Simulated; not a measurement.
# The band structure of ZrB₂

ZrB₂ in the hexagonal space group P6/mmm, with a = 3.170 Å and c = 3.533 Å. The plot shows bands taken from a PBE calculation by the program (a plane-wave cutoff of 420 eV and 18 × 18 × 12 k-points). Dots are the computed points. Zero is the Fermi level.

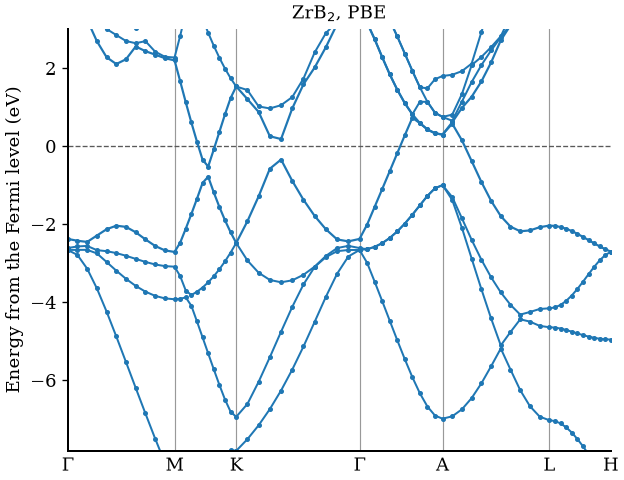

There is no gap: two bands pass through the Fermi level on the path. The lowest of them runs from −2.72 eV at M to 0.72 eV between A and Γ (about 36 % of the way from A). Another, higher up, runs from −0.53 eV between K and M (about 45 % of the way from K) to 4.05 eV at H.

The run (SCF, bands and DOS, PBE, ZrB2, 3 atoms, k-mesh 18×18×12, cutoff 420 eV, dense mesh 24×24×16) took 6.4 s on 4 threads of Arm Neoverse V1, shared host.
